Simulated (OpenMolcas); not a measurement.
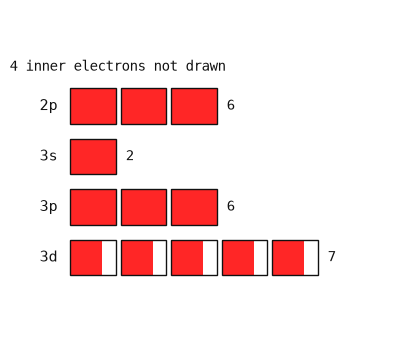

*The outer shells of the leading configuration of the lowest level: a box for each of the 2l + 1 orbitals, shaded by the share of the shell that is filled, with the electron count at the right.*

# Multiconfigurational calculation for Ni³⁺ (part 1 of 2)

Ni³⁺, among 5 point charges of −2 e at 1.9 Å, trigonal bipyramid (D3h), axial distortion 1.18, whose field is part of the energies. Computed at this level: state-averaged CASSCF, active space 7 electrons in the shell 3d, basis ANO-RCC-VDZP, DKH2 scalar Hamiltonian, spin-orbit coupling by RASSI with atomic mean-field integrals (OpenMolcas).

**Input file**
```
&GATEWAY
Coord
1

Ni 0.0 0.0 0.0
Basis=ANO-RCC-VDZP
Group=NoSym
NoMove
AngMom=0.0 0.0 0.0
AMFI
XField
5 Angstrom 0
1.900000 0.000000 0.000000 -2.000000
-0.950000 1.645448 0.000000 -2.000000
-0.950000 -1.645448 0.000000 -2.000000
0.000000 0.000000 2.242000 -2.000000
0.000000 0.000000 -2.242000 -2.000000
&SEWARD
&RASSCF
FileOrb=start.orb
Symmetry=1
Spin=4
nActEl=7 0 0
Inactive=9
Ras2=5
CIRoot=10 10 1
SDav=10
CIMx=300
Iter=120 100
PrWF=0.3
OrbListing=Nothing
MaxOrb=0
>>> COPY $Project.JobIph JOB001
&RASSCF
FileOrb=start.orb
Symmetry=1
Spin=2
nActEl=7 0 0
Inactive=9
Ras2=5
CIRoot=40 40 1
SDav=40
CIMx=300
Iter=120 100
PrWF=0.3
OrbListing=Nothing
MaxOrb=0
>>> COPY $Project.JobIph JOB002
&RASSI
NrOfJobIphs=2 10 40
1 2 3 4 5 6 7 8 9 10
1 2 3 4 5 6 7 8 9 10 11 12 13 14 15 16 17 18 19 20 21 22 23 24 25 26 27
28 29 30 31 32 33 34 35 36 37 38 39 40
IphNames
JOB001
JOB002
EJob
SpinOrbit
DIPRint=1.0
SOCoupling=1000.0
Subsets=2
Property=9
'ANGMOM' 1 'ANGMOM' 2 'ANGMOM' 3 'MLTPL  1' 1 'MLTPL  1' 2 'MLTPL  1' 3
'AMFI' 1 'AMFI' 2 'AMFI' 3
SOProperty=3
'ANGMOM' 1 'ANGMOM' 2 'ANGMOM' 3
```

The file start.orb holds starting orbitals from an earlier step. A driver script formed the levels outside the program, from RASSI's spin-orbit matrix and the active-space energies, averaged over the components of each term or state.

Run as:
```bash
OMP_NUM_THREADS=1 MOLCAS_MEM=1689 MOLCAS_PROJECT=a pymolcas a.inp > a.log  # once for each step of the input, in one work folder
```

**Log (extracts)**
```
--- SEWARD ---
Basis set label: NI.ANO-RCC...5S4P2D1F.

      Electronic valence basis set:
      ------------------
      Associated Effective Charge  28.000000 au
      Associated Actual Charge     28.000000 au
      Nuclear Model: Point charge

      Shell  nPrim  nBasis  Cartesian Spherical Contaminant
         s      21       5        X
         p      15       4        X
         d      10       2                 X
         f       6       1                 X
                  Relativistic Douglas-Kroll-Hess integrals:
                    - DKH order of Hamiltonian: 2
                    - DKH order of Properties : 0
                  Atomic mean-field integrals
--- RASSCF ---
Wave function specifications:
      -----------------------------

      Number of closed shell electrons          18
      Number of electrons in active shells       7
      Max number of holes in RAS1 space          0
      Max nr of electrons in RAS3 space          0
      Number of inactive orbitals                9
      Number of active orbitals                  5
      Number of secondary orbitals              20
      Spin quantum number                      1.5
      State symmetry                             1
Orbital specifications:
      -----------------------

      Symmetry species                           1
                                                 a
      Frozen orbitals                            0
      Inactive orbitals                          9
      Active orbitals                            5
      RAS1 orbitals                              0
      RAS2 orbitals                              5
      RAS3 orbitals                              0
      Secondary orbitals                        20
      Deleted orbitals                           0
      Number of basis functions                 34
      Number of CSFs                            10
      Number of root(s) required                10
      Iter CI   SX   CI       RASSCF       Energy    max ROT     max BLB   max BLB  Level Ln srch  Step   QN
          iter iter root      energy       change     param      element    value   shift minimum  type update
 Nr of preliminary CI iterations:   1
      Total energies have been shifted. Add                -1000.00 au
        1   1    7    0  -524.37676706    0.00E+00  -1.62E-01*  12  25 1  6.45E-01*  0.00   0.00    SX    NO
        2   1    7    0  -524.68650126   -3.10E-01* -7.54E-02    9  22 1  4.30E-01*  0.16   0.00    SX    NO
        3   1    7    0  -524.73765883   -5.12E-02* -5.63E-02    8  21 1 -2.10E-01*  0.00   0.00    SX    NO
        4   1    7    0  -524.75348874   -1.58E-02* -4.22E-02    9  22 1  1.65E-01*  0.06   0.00    SX    NO
        5   1    7    0  -524.76156086   -8.07E-03* -1.67E-02    8  21 1 -1.23E-01*  0.00   0.57    LS   YES
        6   1    6    0  -524.77278541   -1.12E-02* -1.63E-03   12  25 1  8.06E-03*  0.00   1.08    QN   YES
        7   1    5    0  -524.77285507   -6.97E-05*  1.02E-04    9  22 1  4.52E-04*  0.00   0.98    QN   YES
        8   1    4    0  -524.77285517   -1.05E-07*  1.96E-05    9  22 1  4.40E-05   0.00   1.09    QN   YES
        9   1    4    0  -524.77285518   -2.53E-09   5.74E-06    9  22 1 -5.58E-06   0.00   0.97    QN   YES
      Convergence after  9 iterations
       10   1    4    0  -524.77285518   -5.82E-11   5.74E-06    7  20 1 -1.04E-06   0.00   0.97    QN   YES
      Natural orbitals and occupation numbers for root  1
      sym 1:   1.144044   1.855956   1.000000   1.855956   1.144044
      Natural orbitals and occupation numbers for root  2
      sym 1:   1.299195   1.700805   1.700805   1.299195   1.000000
      Natural orbitals and occupation numbers for root  3
      sym 1:   1.299195   1.299195   1.000000   1.700805   1.700805
::    RASSCF root number  1 Total energy:  -1524.81001219
::    RASSCF root number  2 Total energy:  -1524.80369801
::    RASSCF root number  3 Total energy:  -1524.80369801
::    RASSCF root number  4 Total energy:  -1524.80347362
::    RASSCF root number  5 Total energy:  -1524.80346633
::    RASSCF root number  6 Total energy:  -1524.79407101
::    RASSCF root number  7 Total energy:  -1524.79407101
::    RASSCF root number  8 Total energy:  -1524.70763503
::    RASSCF root number  9 Total energy:  -1524.70763503
::    RASSCF root number 10 Total energy:  -1524.70079152
--- RASSCF ---
Wave function specifications:
      -----------------------------

      Number of closed shell electrons          18
      Number of electrons in active shells       7
      Max number of holes in RAS1 space          0
      Max nr of electrons in RAS3 space          0
      Number of inactive orbitals                9
      Number of active orbitals                  5
      Number of secondary orbitals              20
      Spin quantum number                      0.5
      State symmetry                             1
Orbital specifications:
      -----------------------

      Symmetry species                           1
                                                 a
      Frozen orbitals                            0
      Inactive orbitals                          9
      Active orbitals                            5
      RAS1 orbitals                              0
      RAS2 orbitals                              5
      RAS3 orbitals                              0
      Secondary orbitals                        20
      Deleted orbitals                           0
      Number of basis functions                 34
      Number of CSFs                            40
      Number of root(s) required                40
      Iter CI   SX   CI       RASSCF       Energy    max ROT     max BLB   max BLB  Level Ln srch  Step   QN
          iter iter root      energy       change     param      element    value   shift minimum  type update
 Nr of preliminary CI iterations:   1
      Total energies have been shifted. Add                -1000.00 au
        1   1    6    0  -524.63357968    0.00E+00  -6.20E-03   11  24 1 -1.78E-02*  0.00   0.00    SX    NO
        2   1    6    0  -524.63381099   -2.31E-04*  3.76E-03    9  21 1 -1.69E-02*  0.00   0.00    SX    NO
        3   1    6    0  -524.63386909   -5.81E-05*  3.24E-03    8  20 1  1.14E-02*  0.00   0.00    SX    NO
        4   1    6    0  -524.63390459   -3.55E-05*  2.60E-03    9  21 1 -9.58E-03*  0.00   0.00    SX    NO
        5   1    6    0  -524.63392836   -2.38E-05* -1.16E-03    8  20 1  7.73E-03*  0.00   0.55    LS   YES
        6   1    4    0  -524.63397404   -4.57E-05*  8.07E-06   11  24 1 -3.79E-05   0.00   1.01    QN   YES
        7   1    3    0  -524.63397404   -1.65E-09   3.69E-07    8  20 1 -3.33E-06   0.00   1.03    QN   YES
      Convergence after  7 iterations
        8   1    3    0  -524.63397404   -8.19E-12   3.69E-07    9  21 1 -5.35E-07   0.00   1.03    QN   YES
      Natural orbitals and occupation numbers for root  1
      sym 1:   1.164295   1.679223   1.327043   1.665848   1.163590
      Natural orbitals and occupation numbers for root  2
      sym 1:   1.164019   1.665848   1.327044   1.679223   1.163866
      Natural orbitals and occupation numbers for root  3
      sym 1:   1.333750   1.634444   0.933725   1.620296   1.477785
::    RASSCF root number  1 Total energy:  -1524.70753245
::    RASSCF root number  2 Total energy:  -1524.70753245
::    RASSCF root number  3 Total energy:  -1524.70674967
::    RASSCF root number  4 Total energy:  -1524.70674967
::    RASSCF root number  5 Total energy:  -1524.70621096
::    RASSCF root number  6 Total energy:  -1524.70613931
::    RASSCF root number  7 Total energy:  -1524.70442191
::    RASSCF root number  8 Total energy:  -1524.70442191
::    RASSCF root number  9 Total energy:  -1524.70429413
::    RASSCF root number 10 Total energy:  -1524.67667340
::    RASSCF root number 11 Total energy:  -1524.67503016
::    RASSCF root number 12 Total energy:  -1524.67503016
::    RASSCF root number 13 Total energy:  -1524.67490204
::    RASSCF root number 14 Total energy:  -1524.67486311
::    RASSCF root number 15 Total energy:  -1524.67441670
::    RASSCF root number 16 Total energy:  -1524.67441670
::    RASSCF root number 17 Total energy:  -1524.67435063
::    RASSCF root number 18 Total energy:  -1524.67435063
::    RASSCF root number 19 Total energy:  -1524.67167426
::    RASSCF root number 20 Total energy:  -1524.67167426
::    RASSCF root number 21 Total energy:  -1524.66865455
::    RASSCF root number 22 Total energy:  -1524.66865455
::    RASSCF root number 23 Total energy:  -1524.66561357
::    RASSCF root number 24 Total energy:  -1524.66349326
::    RASSCF root number 25 Total energy:  -1524.65936427
::    RASSCF root number 26 Total energy:  -1524.65936427
::    RASSCF root number 27 Total energy:  -1524.65898746
::    RASSCF root number 28 Total energy:  -1524.65898746
::    RASSCF root number 29 Total energy:  -1524.57910035
::    RASSCF root number 30 Total energy:  -1524.57899654
```

(Continued in part 2.) Outcome of the run: converged.

Cost: the OpenMolcas run behind this took 11 s of wall time on one thread (processor not recorded).
